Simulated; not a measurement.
Start from this file.

```cif
data_structure
_symmetry_space_group_name_H-M 'P 1'
_symmetry_Int_Tables_number 1
_cell_length_a 4.8038
_cell_length_b 4.8038
_cell_length_c 19.2150
_cell_angle_alpha 90.000
_cell_angle_beta 90.000
_cell_angle_gamma 90.000
_cell_volume 443.41
loop_
_atom_site_label
_atom_site_type_symbol
_atom_site_symmetry_multiplicity
_atom_site_Wyckoff_symbol
_atom_site_fract_x
_atom_site_fract_y
_atom_site_fract_z
_atom_site_occupancy
In1 In 1 a 0.50254 0.49713 0.99940 1
In2 In 1 a 0.51056 0.49860 0.25177 1
In3 In 1 a 0.50917 0.49646 0.49788 1
In4 In 1 a 0.49260 0.50412 0.75403 1
In5 In 1 a 0.00202 0.50477 0.12409 1
In6 In 1 a 0.00730 0.50466 0.37493 1
In7 In 1 a 0.01181 0.49950 0.62503 1
In8 In 1 a 0.00186 0.49612 0.87546 1
In9 In 1 a 0.50326 0.99313 0.12373 1
In10 In 1 a 0.50414 0.00103 0.37510 1
In11 In 1 a 0.50381 0.99659 0.62433 1
In12 In 1 a 0.50605 0.99532 0.87275 1
Se1 Se 1 a 0.00000 0.00000 0.00000 1
Se2 Se 1 a 0.00311 0.99898 0.25107 1
Se3 Se 1 a 0.00116 0.99969 0.50115 1
Se4 Se 1 a 0.00216 0.99997 0.74948 1
```

Q: Describe what this structure looks like.

A: The solid is In3Se. Apart from translations it has no symmetry (space group P1). It is a distorted form of a primitive cubic structure, space group Pm-3m (No. 221) within 0.25 Å: Cu₃Au (L1₂) type. One cell contains 12 In, 4 Se, 16 atoms in all.

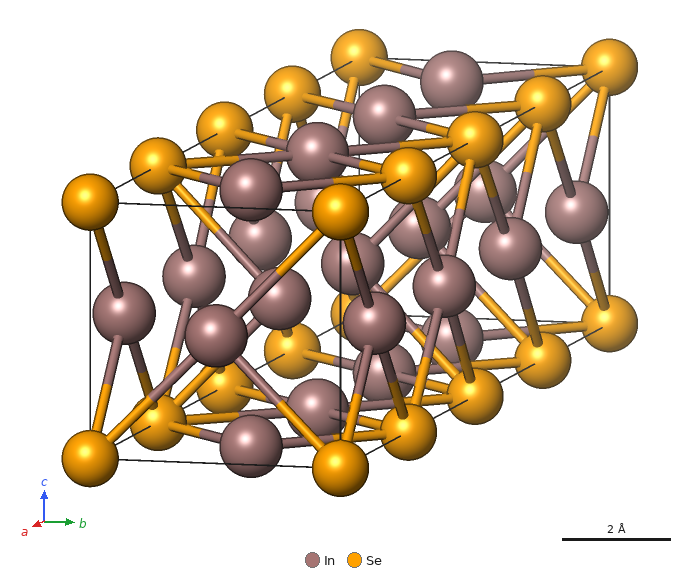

The figure gives a ball-and-stick picture of the atoms, viewed slightly off an axis. The unit cell is outlined; an atom on or near a face, edge or corner is repeated at each equivalent position. Colours: indium brown, selenium orange.

Provenance: a structure listed in the Materials Project. Earlier steps of the study, as a rule a relaxation of our own, may have changed the cell and positions, so they can lie some per cent off the listed ones. It was set up as input for a calculation with the program.

Timing: the PBEsol single point behind this (16 atoms in its input) was stopped at its time limit after 16 min of wall time on one thread of Arm Neoverse V1, with a peak memory of 0.92 GiB. Launch command: `dft run input.yaml --threads 1 --pin off --max-ram 2560MiB --backend cpu --events-out ev --progress --plain --runs-dir out`. The host was shared, so the time is rough. The program was a development build.
